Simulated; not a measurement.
# Phonon branches of Ba

Barium (Ba, space group Im3̄m, No. 229); a = 5.023 Å. Frequencies computed with PBE from force constants that density-functional perturbation theory gave on 4 × 4 × 4 wavevectors (a plane-wave cutoff of 585 eV and 12 × 12 × 12 k-points). The density of states is smoothed a little.

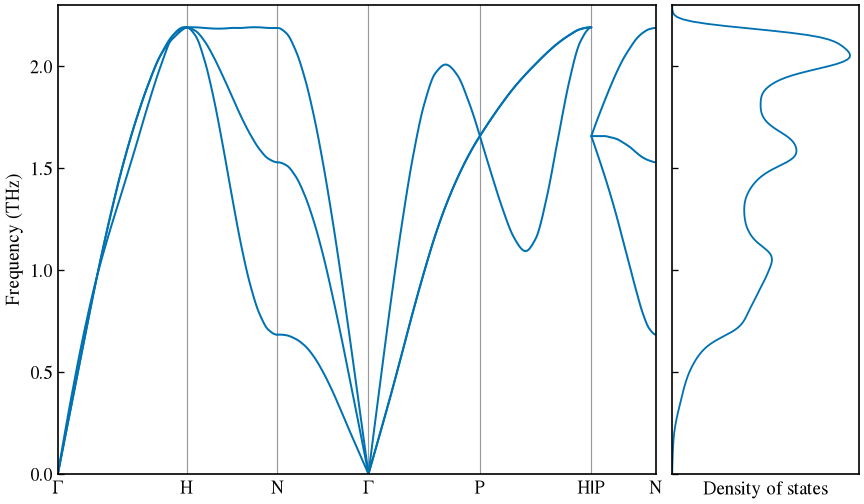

One atom in the primitive cell leaves just the three acoustic branches. Along Γ–P, for example, the two lowest branches coincide: they are the transverse acoustic pair, which reaches 1.66 THz at P. At 300 K the thermal energy kT corresponds to 6.25 THz; the harmonic heat capacity then reaches 99 % of the classical 3R per mole of atoms.

| point | frequencies (THz) |
| --- | --- |
| Γ | 0.00 (3×) |
| H | 2.19 (3×) |
| N | 0.68, 1.53, 2.19 |
| P | 1.66 (3×) |

Measured cost: 1.9 min on 4 threads of Intel Xeon at 2.70GHz, shared host (DFPT phonons, PBE, Ba, 1 atom, k-mesh 12×12×12, cutoff 585 eV, q-mesh 4×4×4).
